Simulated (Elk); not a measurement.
# Magnetism of MnBr₂ against volume

MnBr₂, trigonal, space group P3̄m1 (No. 164), with a = 3.820 Å and c = 6.190 Å. Two magnetic states were followed over a range of volumes, computed with LDA in Elk (6 × 6 × 6 k-points); the cell was scaled and nothing relaxed.

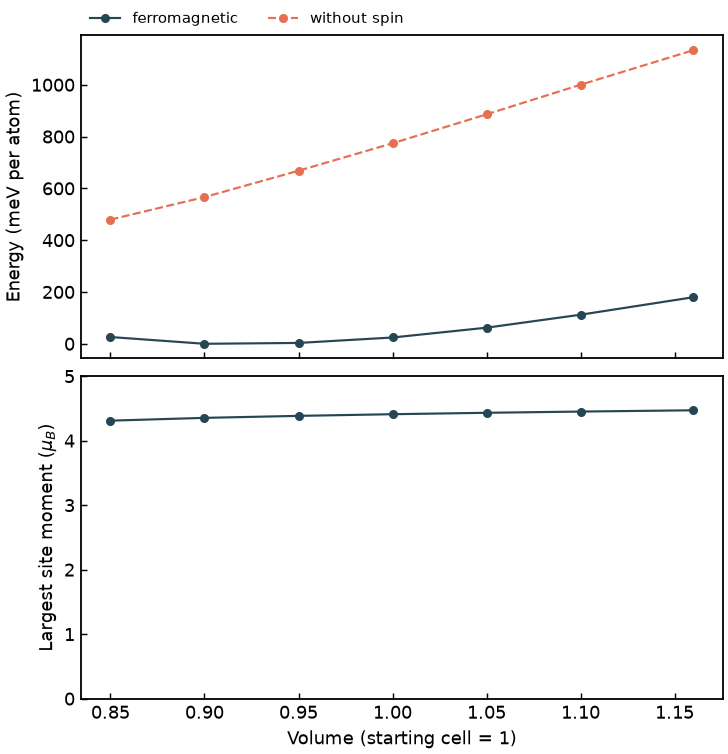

Of the states tried, the ferromagnetic one is lowest at every volume. In the ferromagnetic state the largest moment grows from 4.31 to 4.47 μB as the cell expands from 0.85 to 1.16. This is the order of the calculation; it isn't set against experiment here.

Measured cost of this study's runs, whether or not they are used above (Elk, MnBr2, 3 atoms, k-mesh 6×6×6), all on 4 threads of Arm Neoverse V1, shared host:

| level | runs | wall time |
| --- | --- | --- |
| LDA, LAPW, spin-polarised | 7 | 45 to 50 s each |
| LDA, LAPW | 7 | 8.1 to 11 s each |
